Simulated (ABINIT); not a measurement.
# The band structure of HfO₂

HfO₂ (space group Fm3̄m, No. 225), with a = 5.115 Å. The plot shows bands computed with LDA in ABINIT (a plane-wave cutoff of 980 eV). Dots are the computed points. Zero is the top of the valence band.

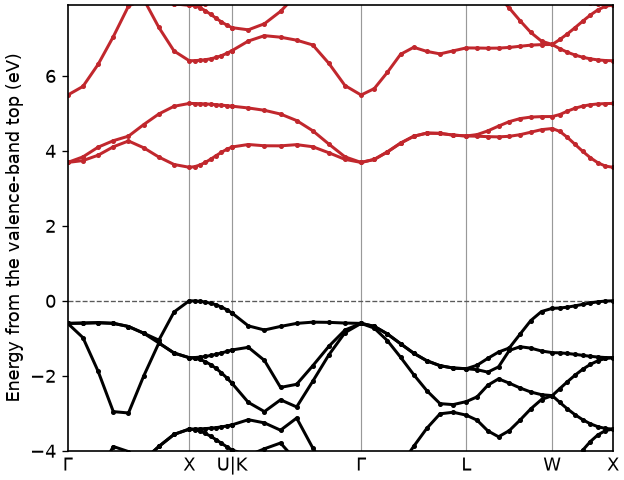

Both band edges lie at X on this path. The smallest gap on the path, 3.56 eV, is a vertical one to within 0.01 eV. LDA as a rule gives too small a gap, so the measured one is probably larger. No spin–orbit coupling is included, which for Hf changes the bands noticeably.

| point | highest filled (eV) | lowest empty (eV) | difference (eV) |
| --- | --- | --- | --- |
| Γ | −0.60 | 3.69 | 4.29 |
| X | 0.00 | 3.56 | 3.56 |
| U | −0.33 | 4.10 | 4.43 |
| K | −0.33 | 4.10 | 4.43 |
| L | −1.81 | 4.40 | 6.21 |
| W | −0.20 | 4.60 | 4.80 |

Measured cost of this study's runs, whether or not they are used above (ABINIT, LDA, HfO2, 3 atoms, cutoff 36 Ha), all on 4 MPI ranks of Arm Neoverse N1, shared host:

| run | k-mesh | wall time |
| --- | --- | --- |
| SCF | 8×8×8 | 26 s |
| bands | – | 19 s |

Each time is that of one step. Some steps read the files of earlier runs, which need not all be listed here.
